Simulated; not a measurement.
**The self-interstitial Br_i (6-fold void) in SrBr2 (Pnma) at charge −1**

One charge state (−1) of a self-interstitial in SrBr2 (Pnma), run in a cell of 72 host atoms with 1 Br put in.

Program: an electronic-structure code. Level of theory: plane-wave PAW DFT, PBEsol; relaxation and single points of a defect supercell at fixed charge in a uniform background. Results are calculated unless marked as measured.

## 1. The starting structure

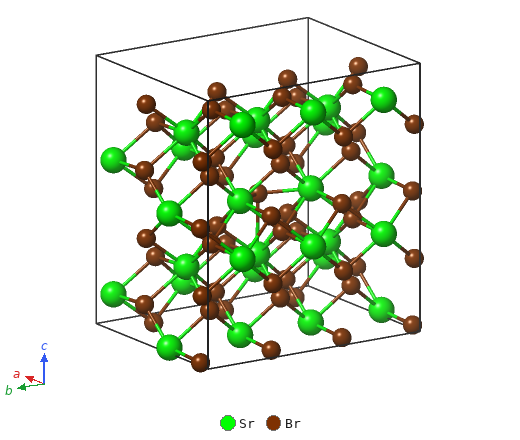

Start, viewed from a free direction; strontium green, bromine brown. Some periodic images of atoms are drawn too.

The cell holds 73 atoms: 24 Sr and 49 Br. Its edges and angles: a = 11.228 Å, b = 14.057 Å, c = 15.403 Å, α = 90.0°, β = 90.0°, γ = 90.0°. It derives from SrBr2 (space group Pnma). Nearest the centre at fractional (0.824, 0.750, 0.296): Br73 at 0.00 Å, Br54 at 2.90 Å, Br58 at 2.92 Å, Br34 at 2.92 Å, Sr52 at 2.94 Å, Sr28 at 2.94 Å, Br57 at 3.15 Å, Br35 at 3.32 Å. The cell carries charge −1.

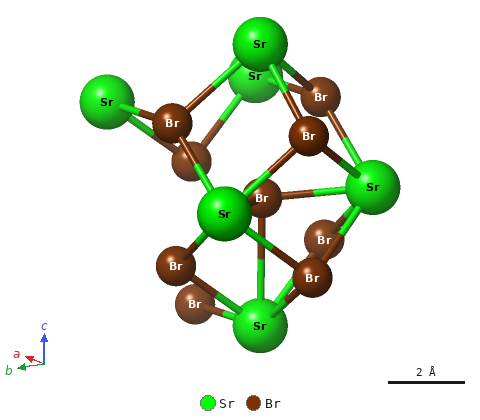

The atoms within 5 Å of the centre.

The host's dielectric constants go in as inputs: (3.26, 3.26, 3.29) for the electrons alone, (6.43, 6.55, 6.35) with the ions, from a response run on this crystal (DFPT, PBEsol) at that run's own cell.

The cell's shortest repeat is 11.2 Å.

## 2. Relaxation, PBEsol

Random displacements of about 0.05 Å break the site symmetry at the start, so that the relaxation can reach a distorted minimum if there is one. Forces are taken at one point at (¼, ¼, ¼). The cell holds 1 electron more than the neutral one, with a uniform background that keeps it neutral on the whole.

The input, qm1.relax/input.yaml:

```yaml
crystal:
  lattice:
    - [11.2283681, 0.0, 0.0]
    - [0.0, 14.05668842, 0.0]
    - [0.0, 0.0, 15.40337918]
  atoms:
    - { symbol: Sr, position: [0.83182333, 0.08333333, 0.06814248] }
    - { symbol: Sr, position: [0.16817667, 0.25, 0.43185752] }
    - { symbol: Sr, position: [0.33182333, 0.08333333, 0.18185752] }
    - { symbol: Sr, position: [0.66817667, 0.25, 0.31814248] }
    - { symbol: Br, position: [0.39045606, 0.25, 0.3088114] }
    - { symbol: Br, position: [0.60954394, 0.08333333, 0.1911886] }
    - { symbol: Br, position: [0.12491414, 0.08333333, 0.3099641] }
    - { symbol: Br, position: [0.10954394, 0.08333333, 0.0588114] }
    - { symbol: Br, position: [0.62491414, 0.08333333, 0.4400359] }
    - { symbol: Br, position: [0.87508586, 0.25, 0.1900359] }
    - { symbol: Br, position: [0.89045606, 0.25, 0.4411886] }
    - { symbol: Br, position: [0.37508586, 0.25, 0.0599641] }
    - { symbol: Sr, position: [0.83182333, 0.08333333, 0.56814248] }
    - { symbol: Sr, position: [0.16817667, 0.25, 0.93185752] }
    - { symbol: Sr, position: [0.33182333, 0.08333333, 0.68185752] }
    - { symbol: Sr, position: [0.66817667, 0.25, 0.81814248] }
    - { symbol: Br, position: [0.39045606, 0.25, 0.8088114] }
    - { symbol: Br, position: [0.60954394, 0.08333333, 0.6911886] }
    - { symbol: Br, position: [0.12491414, 0.08333333, 0.8099641] }
    - { symbol: Br, position: [0.10954394, 0.08333333, 0.5588114] }
    - { symbol: Br, position: [0.62491414, 0.08333333, 0.9400359] }
    - { symbol: Br, position: [0.87508586, 0.25, 0.6900359] }
    - { symbol: Br, position: [0.89045606, 0.25, 0.9411886] }
    - { symbol: Br, position: [0.37508586, 0.25, 0.5599641] }
    - { symbol: Sr, position: [0.83182333, 0.41666667, 0.06814248] }
    - { symbol: Sr, position: [0.16817667, 0.58333333, 0.43185752] }
    - { symbol: Sr, position: [0.33182333, 0.41666667, 0.18185752] }
    - { symbol: Sr, position: [0.66817667, 0.58333333, 0.31814248] }
    - { symbol: Br, position: [0.39045606, 0.58333333, 0.3088114] }
    - { symbol: Br, position: [0.60954394, 0.41666667, 0.1911886] }
    - { symbol: Br, position: [0.12491414, 0.41666667, 0.3099641] }
    - { symbol: Br, position: [0.10954394, 0.41666667, 0.0588114] }
    - { symbol: Br, position: [0.62491414, 0.41666667, 0.4400359] }
    - { symbol: Br, position: [0.87508586, 0.58333333, 0.1900359] }
    - { symbol: Br, position: [0.89045606, 0.58333333, 0.4411886] }
    - { symbol: Br, position: [0.37508586, 0.58333333, 0.0599641] }
    - { symbol: Sr, position: [0.83182333, 0.41666667, 0.56814248] }
    - { symbol: Sr, position: [0.16817667, 0.58333333, 0.93185752] }
    - { symbol: Sr, position: [0.33182333, 0.41666667, 0.68185752] }
    - { symbol: Sr, position: [0.66817667, 0.58333333, 0.81814248] }
    - { symbol: Br, position: [0.39045606, 0.58333333, 0.8088114] }
    - { symbol: Br, position: [0.60954394, 0.41666667, 0.6911886] }
    - { symbol: Br, position: [0.12491414, 0.41666667, 0.8099641] }
    - { symbol: Br, position: [0.10954394, 0.41666667, 0.5588114] }
    - { symbol: Br, position: [0.62491414, 0.41666667, 0.9400359] }
    - { symbol: Br, position: [0.87508586, 0.58333333, 0.6900359] }
    - { symbol: Br, position: [0.89045606, 0.58333333, 0.9411886] }
    - { symbol: Br, position: [0.37508586, 0.58333333, 0.5599641] }
    - { symbol: Sr, position: [0.83182333, 0.75, 0.06814248] }
    - { symbol: Sr, position: [0.16817667, 0.91666667, 0.43185752] }
    - { symbol: Sr, position: [0.33182333, 0.75, 0.18185752] }
    - { symbol: Sr, position: [0.66817667, 0.91666667, 0.31814248] }
    - { symbol: Br, position: [0.39045606, 0.91666667, 0.3088114] }
    - { symbol: Br, position: [0.60954394, 0.75, 0.1911886] }
    - { symbol: Br, position: [0.12491414, 0.75, 0.3099641] }
    - { symbol: Br, position: [0.10954394, 0.75, 0.0588114] }
    - { symbol: Br, position: [0.62491414, 0.75, 0.4400359] }
    - { symbol: Br, position: [0.87508586, 0.91666667, 0.1900359] }
    - { symbol: Br, position: [0.89045606, 0.91666667, 0.4411886] }
    - { symbol: Br, position: [0.37508586, 0.91666667, 0.0599641] }
    - { symbol: Sr, position: [0.83182333, 0.75, 0.56814248] }
    - { symbol: Sr, position: [0.16817667, 0.91666667, 0.93185752] }
    - { symbol: Sr, position: [0.33182333, 0.75, 0.68185752] }
    - { symbol: Sr, position: [0.66817667, 0.91666667, 0.81814248] }
    - { symbol: Br, position: [0.39045606, 0.91666667, 0.8088114] }
    - { symbol: Br, position: [0.60954394, 0.75, 0.6911886] }
    - { symbol: Br, position: [0.12491414, 0.75, 0.8099641] }
    - { symbol: Br, position: [0.10954394, 0.75, 0.5588114] }
    - { symbol: Br, position: [0.62491414, 0.75, 0.9400359] }
    - { symbol: Br, position: [0.87508586, 0.91666667, 0.6900359] }
    - { symbol: Br, position: [0.89045606, 0.91666667, 0.9411886] }
    - { symbol: Br, position: [0.37508586, 0.91666667, 0.5599641] }
    - { symbol: Br, position: [0.824038, 0.75, 0.29641] }
  host:
    repeats: [1, 3, 2]
    atoms:
      - { symbol: Sr, position: [0.83182333, 0.25, 0.13628497] }
      - { symbol: Sr, position: [0.16817667, 0.75, 0.86371503] }
      # ... 10 more atoms of the perfect host
total_charge: -1
basis:
  ecutwfc: 420
  xc_grid: 2
hamiltonian:
  xc: pbesol
  pseudopotentials: { kind: paw, paw: { folder: soft_1 }, xc_functional: pbe }
kpoints:
  mp_grid: { grid: [1, 1, 1], shift: [0.25, 0.25, 0.25] }
scf:
  occupations: { method: fixed }
  max_iter: 80
output:
  forces: true
  charged_corrections:
    epsilon: [3.26, 3.26, 3.29]
    static_epsilon: [6.43, 6.55, 6.35]
    defect_position: [0.824038, 0.75, 0.29641]
relax:
  f_tol: 0.02
  max_steps: 80
  random_displacement: { amplitude: 0.05, seed: 942 }
checkpoint:
  write: "../qm1.relax.run"
  compress: false
  write_wavefunctions: true
  write_every: 100000
```

Command:

```bash
$ dft run input.yaml --threads 8 --pin off --max-ram 15073MiB --backend cpu --events-out ev --progress --plain --runs-dir out
```

Numbers of over 12 decimals in the logs are rounded to 6 here.

What it wrote:

```text
[... repeated set-up lines and file paths are left out, and long positions are rounded to six places ...]
Engine: dft, aarch64-unknown-linux-gnu
Pseudopotentials: kind: paw
Pseudopotential: Sr, paw, valence charge 10, recommended cutoff 420 eV (normal), soft_1/Sr.paw
Pseudopotential: Br, paw, valence charge 7, recommended cutoff 420 eV (normal), soft_1/Br.paw
Functional definition: PBEsol
  exchange = pbesol_x
  correlation = pbesol_c
Crystal: 73 atoms, lattice volume = 2431.172 Å³
Basis set: ecut = 420 eV, 47533 PW (Γ), exchange–correlation on 160×192×216 points (8 copies of the dense FFT grid, shifted against one another)
Bands: 365, of which v1, the nominal top of the filled ones, is band 292 counted from 1 (291 counted from 0)
Symmetry: 1 space group operations
k-points: 1
Non-local potential: Sr, projectors of the file, l = 0: 3, l = 1: 2, l = 2: 2
Non-local potential: Br, projectors of the file, l = 0: 2, l = 1: 2, l = 2: 2
PAW form: soft (Blöchl's): semilocal exchange-correlation on the pseudo side does not see the compensation charge
PAW frozen core: Sr, regenerated for the run's functional, and the local potential with it (the file was generated under x = pbe(κ = 0.804, μ = 0.219515), c = pbe(β = 0.066725))
PAW frozen core: Br, regenerated for the run's functional, and the local potential with it (the file was generated under x = pbe(κ = 0.804, μ = 0.219515), c = pbe(β = 0.066725))
PAW one-centre angular grid: Sr, 110 points (default); XC on 64 Gauss nodes
PAW one-centre angular grid: Br, 110 points (default); XC on 64 Gauss nodes
Initial density: superposition of atomic densities (chi_scale 0.1, normalization cell, long waves kept (reshape's long-wave potential 0.21 eV rms))
Initial wavefunctions: pseudopotential atomic-orbital guess
Functional: x = pbesol(κ = 0.804, μ = 0.123457), c = pbesol(β = 0.046)
SCF iter   1: F=—  HF=-218081.777200 eV  |F-HF|=—  |Δ(HF+E_count)|=         —  Δρ=3.80e-2  dr2=9.12e1  ethr=3.10e-3  ⟨swp⟩=9.0  Hψ=1461  notcnv=0  defer=73
preconditioner: auto → Resta (q_TF=auto, 2.151 Å⁻¹)  ε∞=5.0  [insulator: Δε(μ)=1.595 eV  Ē_g=6.464 eV  n_scr=408 (ndim 8)  ℏωp=13.0 eV  f_vac=0.012  ε∞_Penn≈5.0]
SCF iter   2: F=—  HF=-218055.664553 eV  |F-HF|=—  |Δ(HF+E_count)|=    2.61e1  Δρ=1.61e-2  dr2=1.90e1  ethr=3.10e-3  ⟨swp⟩=5.0  Hψ=696  notcnv=0  defer=68
SCF iter   3: F=—  HF=-218048.964035 eV  |F-HF|=—  |Δ(HF+E_count)|=    6.70e0  Δρ=5.17e-3  dr2=1.40e0  ethr=3.10e-3  ⟨swp⟩=5.0  Hψ=595  notcnv=0  defer=67
SCF iter   4: F=—  HF=-218048.898243 eV  |F-HF|=—  |Δ(HF+E_count)|=   6.58e-2  Δρ=1.53e-3  dr2=1.13e-1  ethr=2.39e-4  ⟨swp⟩=5.0  Hψ=1034  notcnv=0  defer=71
SCF iter   5: F=—  HF=-218048.933924 eV  |F-HF|=—  |Δ(HF+E_count)|=   3.57e-2  Δρ=4.66e-4  dr2=1.18e-2  ethr=1.94e-5  ⟨swp⟩=4.0  Hψ=461  notcnv=0  defer=71
SCF iter   6: F=—  HF=-218048.956529 eV  |F-HF|=—  |Δ(HF+E_count)|=   2.26e-2  Δρ=1.44e-4  dr2=1.04e-3  ethr=2.02e-6  ⟨swp⟩=5.0  Hψ=481  notcnv=0  defer=71
SCF iter   7: F=—  HF=-218048.959245 eV  |F-HF|=—  |Δ(HF+E_count)|=   2.72e-3  Δρ=4.13e-5  dr2=8.51e-5  ethr=1.77e-7  ⟨swp⟩=2.0  Hψ=515  notcnv=0  defer=71
SCF iter   8: F=—  HF=-218048.959526 eV  |F-HF|=—  |Δ(HF+E_count)|=   2.81e-4  Δρ=1.16e-5  dr2=5.20e-6  ethr=1.71e-9  ⟨swp⟩=6.0  Hψ=1397  notcnv=0
SCF iter   9: F=-218048.959540 eV  HF=-218048.959540 eV  |F-HF|=2.58e-7  |Δ(HF+E_count)|=   1.35e-5  Δρ=3.04e-6  dr2=3.03e-7  ethr=8.91e-10  ⟨swp⟩=2.0  Hψ=1225  notcnv=0
SCF 1 converged in 9 iterations: F = -218048.959540 eV  dr2 = 3.03e-7
  greatest PAW one-centre occupation: 0.986 electrons in one spin orbital (limit 2), on the Sr atom at site 0 (counted from 0), in its partial waves of l = 0
relax step   1: F+E_penalty+E_count = -218048.95953979 eV  Δ(F+E_penalty+E_count) = +0.000e0 eV  max|allowed force component| = 1.683e0 eV/Å  Δτ_max = 0.0000 Å  (9 SCF iters, dr2 threshold 1.00e-5 eV, accepted)
[... the SCF cycles and remarks between the steps are left out from here to the last step ...]
relax step   2: F+E_penalty+E_count = -218050.27843755 eV  Δ(F+E_penalty+E_count) = -1.319e0 eV  max|allowed force component| = 5.092e-1 eV/Å  Δτ_max = 0.1949 Å  (4 SCF iters, dr2 threshold 1.00e-4 eV, accepted)
relax step   3: F+E_penalty+E_count = -218050.73436322 eV  Δ(F+E_penalty+E_count) = -4.559e-1 eV  max|allowed force component| = 2.325e-1 eV/Å  Δτ_max = 0.1762 Å  (6 SCF iters, dr2 threshold 1.62e-5 eV, accepted)
relax step   4: F+E_penalty+E_count = -218050.79079564 eV  Δ(F+E_penalty+E_count) = -5.643e-2 eV  max|allowed force component| = 6.368e-2 eV/Å  Δτ_max = 0.1531 Å  (6 SCF iters, dr2 threshold 4.95e-6 eV, accepted)
SCF iter   1: F=—  HF=-218050.796366 eV  |F-HF|=—  |Δ(HF+E_count)|=         —  Δρ=5.09e-4  dr2=1.08e-2  ethr=2.39e-5  ⟨swp⟩=7.0  Hψ=889  notcnv=0  defer=71
SCF iter   2: F=—  HF=-218050.793330 eV  |F-HF|=—  |Δ(HF+E_count)|=   3.04e-3  Δρ=2.29e-4  dr2=1.51e-3  ethr=1.85e-6  ⟨swp⟩=2.0  Hψ=656  notcnv=0  defer=71
SCF iter   3: F=—  HF=-218050.792979 eV  |F-HF|=—  |Δ(HF+E_count)|=   3.51e-4  Δρ=5.50e-5  dr2=5.32e-5  ethr=2.59e-7  ⟨swp⟩=2.0  Hψ=566  notcnv=0  defer=71
SCF iter   4: F=—  HF=-218050.793382 eV  |F-HF|=—  |Δ(HF+E_count)|=   4.03e-4  Δρ=8.20e-6  dr2=2.74e-6  ethr=9.12e-9  ⟨swp⟩=2.0  Hψ=586  notcnv=0  defer=70
SCF iter   5: F=—  HF=-218050.793383 eV  |F-HF|=—  |Δ(HF+E_count)|=   1.22e-6  Δρ=2.61e-6  dr2=2.55e-7  ethr=4.70e-10  ⟨swp⟩=3.0  Hψ=529  notcnv=0  defer=70
SCF iter   6: F=-218050.793384 eV  HF=-218050.793384 eV  |F-HF|=1.87e-8  |Δ(HF+E_count)|=   4.66e-7  Δρ=9.03e-7  dr2=3.76e-8  ethr=1.71e-11  ⟨swp⟩=5.0  Hψ=1248  notcnv=0
SCF 5 converged in 6 iterations: F = -218050.793384 eV  dr2 = 3.76e-8
relax step   5: F+E_penalty+E_count = -218050.79338368 eV  Δ(F+E_penalty+E_count) = -2.588e-3 eV  max|allowed force component| = 1.789e-2 eV/Å  Δτ_max = 0.0267 Å  (6 SCF iters, accepted)
NSCF: frozen V_eff on 1 k-points
the band table was solved once a step of the walk had ended and its energy, with any forces and stress, was formed, with the checks that follow a solve (1949 applications of the Hamiltonian). They found nothing against the state; [...]
SCF converged after 6 iterations
Free energy (F): -218050.793384 eV
Harris-Foulkes:  -218050.793384 eV  (|F-HF|=1.87e-8)
Internal energy: -218050.793384 eV  (E = F + TS)
E sigma→0 (E₀):  -218050.793384 eV
Fermi energy:    3.592099 eV
--- Per-component energies (eV) ---
  E_band       = -3673.491450
  E_kinetic    = 12089.199134
  E_local      = -28729.287812  (includes V_loc(G=0)·N_el)
  E_nonlocal   = 8169.506056
  E_hartree    = 7611.900361
  E_xc         = -13763.090416
  E_vxc        = -9125.927727  (∫ρ·V_xc dr)
  E_paw        = -174541.463562  (= ΣΔE_a)
  E_vpaw       = -1300.780852  (= ΣTr[D̂ρ^β])
  E_aug_tail   = -0.000402  (compensation charges beyond the density's cutoff)
  E_ewald      = -28895.302369
  E_core_change = 7.745625  (= ΣΔE_core)
  E_smearing   = -0.000000  (= −TS)
  E_closure    = 0.000000  (closes the sum)
  E_deformation_potential = -10.900556  (in the stress; not in F)
  Σ components = -218050.793384   (vs F -218050.793384, Δ=0.00e0)
--- Forces (eV/Å), atoms counted from 1 ---
  atom   1  Sr     0.00191758    -0.00640820     0.00740434
  atom   2  Sr    -0.00198918    -0.00056157    -0.01072420
  [... 25 atoms left out ...]
  atom  28  Sr    -0.00189948     0.00464901    -0.00331887
  [... 5 atoms left out ...]
  atom  34  Br    -0.00055945     0.00170211    -0.00154250
  atom  35  Br    -0.00032988     0.00576261     0.00513991
  [... 16 atoms left out ...]
  atom  52  Sr    -0.00142039    -0.00362916    -0.00352208
  [... 1 atom left out ...]
  atom  54  Br     0.00103762    -0.00039680    -0.00274495
  atom  55  Br     0.00188081    -0.00070862     0.00427616
  [... 1 atom left out ...]
  atom  57  Br     0.00644712    -0.00010152     0.00482793
  atom  58  Br    -0.00025198    -0.00285472    -0.00157906
  atom  59  Br    -0.00062507    -0.00610164     0.00522472
  [... 13 atoms left out ...]
  atom  73  Br     0.00897199    -0.00025115     0.00221344
  max |Σ_I F_I| component: 6.65e-5 eV/Å
--- Charged-cell corrections in eV (Makov–Payne, q = -1.000 e, ε = [6.430, 6.550, 6.350]) ---
  F (periodic)     = -218050.793384  (uncorrected; the corrections below are reported, never added to it)
  E_corr1          = +0.229233  (monopole, q²α_M/2ε̄L, of the cell on which ε is isotropic)
  F Makov-Payne    = -218050.564150  (F + E_corr1; no measured alignment; for a localised charge, not one spread in a band: unchecked)
  no potential alignment in this run, which stands beside a crystal: run the host's input off dft write-host-input, and read the two finished runs by dft place-levels (neither reads a slab, a wire or a sheet, whose cell leaves a vacuum)
--- Band table (eV) ---
  k-point 0: bands = ["-30.3108", "-30.3074", "-30.2992", "-30.2980", [... 357 left out ...] "9.6233", "9.6338", "9.6423", "9.6646"]
--- Relaxed structure (5 steps of the walk, 5 accepted, 0 SCFs on fresh bases) ---
  F+E_penalty+E_count = -218050.79338368 eV   max|allowed force component| = 1.789e-2 eV/Å
  atoms:
    - { symbol: Sr, position: [0.824806, 0.091107, 0.059427] }
    - { symbol: Sr, position: [0.170433, 0.250423, 0.433028] }
    [... 25 atoms left out ...]
    - { symbol: Sr, position: [0.675485, 0.591266, 0.316208] }
    [... 5 atoms left out ...]
    - { symbol: Br, position: [0.880622, 0.556984, 0.183438] }
    - { symbol: Br, position: [0.895706, 0.573068, 0.447781] }
    [... 16 atoms left out ...]
    - { symbol: Sr, position: [0.675392, 0.909560, 0.316212] }
    [... 1 atom left out ...]
    - { symbol: Br, position: [0.592394, 0.750451, 0.181119] }
    - { symbol: Br, position: [0.145784, 0.750423, 0.317910] }
    [... 1 atom left out ...]
    - { symbol: Br, position: [0.605976, 0.750413, 0.448874] }
    - { symbol: Br, position: [0.880551, 0.943932, 0.183451] }
    - { symbol: Br, position: [0.895690, 0.927794, 0.447758] }
    [... 13 atoms left out ...]
    - { symbol: Br, position: [0.847585, 0.750441, 0.299348] }
```

Elapsed: 4.1 min, on 8 threads of Arm Neoverse N1, shared host; peak memory 4.5 GiB; 28 min of CPU time.

Step by step:

```csv
step,energy less that of the first step (eV),largest force component (eV/Å)
1,0.0000,1.6831
2,-1.3189,0.5092
3,-1.7748,0.2325
4,-1.8313,0.0637
5,-1.8338,0.0179
```

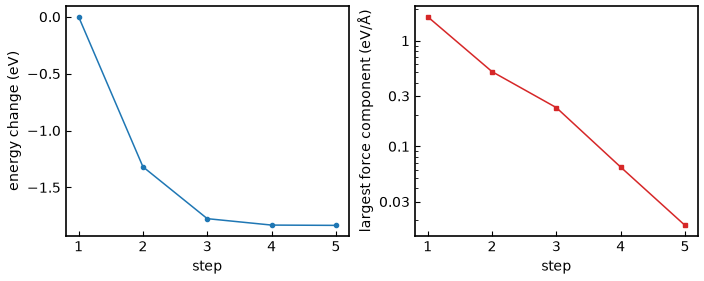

Energy and largest force along the relaxation.

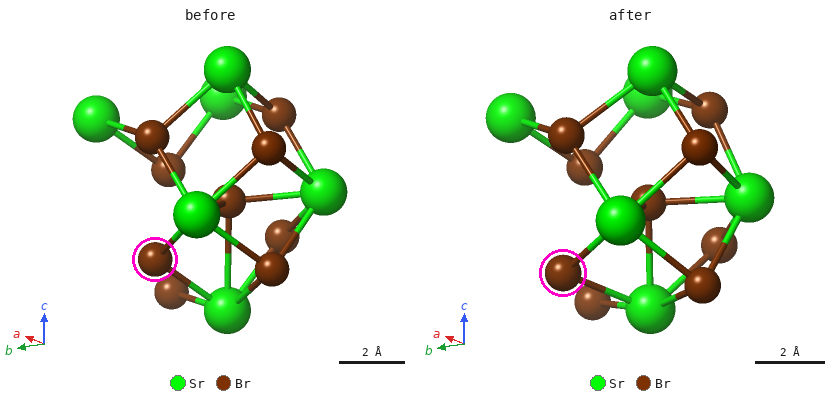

Before and after: the atoms that start within 5 Å of the centre. Br58, which moves most, is ringed if it is among them.

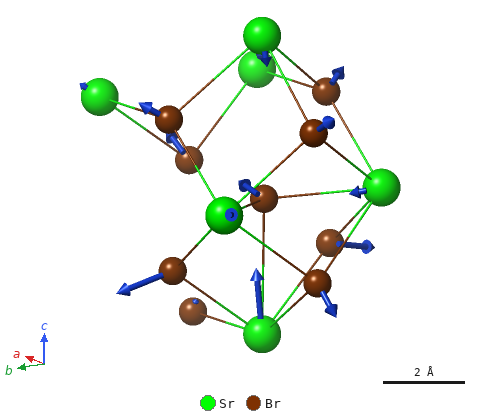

Displacements in the relaxation from the typed sites near the centre, exaggerated, the mean shift taken out; the longest in the cell stands for 0.40 Å.

The atoms that moved most (Å, from the sites as typed, ahead of the random displacement, the mean shift of all atoms taken out):

```csv
atom,dx,dy,dz,length
Br58,0.064,0.377,-0.102,0.396
Br34,0.064,-0.377,-0.103,0.396
Sr49,0.064,0.000,0.386,0.391
Br73,0.267,0.000,0.044,0.270
Br55,0.237,0.000,0.121,0.266
Br57,-0.210,0.000,0.135,0.250
Br54,-0.190,0.000,-0.156,0.246
Br35,0.061,-0.151,0.101,0.191
```

The largest force component ends at 0.0179 eV/Å, within the tolerance of 0.02 eV/Å. The energy fell by 1.83 eV, counted from the randomly displaced start.

Neighbours of Br73 at the end:

```csv
atom,distance (Å)
Sr28,2.968
Sr52,2.968
Sr49,3.176
Br34,3.274
Br58,3.274
Br55,3.360
Br54,3.395
Br59,3.425
Br35,3.426
```

[end of part 1 of 2]

[Logs are printed without paths, hosts, clocks, repeated set-up lines and the standing remarks that a program may print on its own settings, such as how far it seeks lower states.]

[Hosts, paths, dates, database ids (printed as entryN), source tags and the programs' standing remarks are cut or masked in the printed files.]

[A defect's name tells the site on which it was built; relaxed atoms can leave that site.]

[For some hosts the program warned that the k-mesh of the response run may be too coarse for force constants and the static dielectric constant; such warnings are not shown here.]
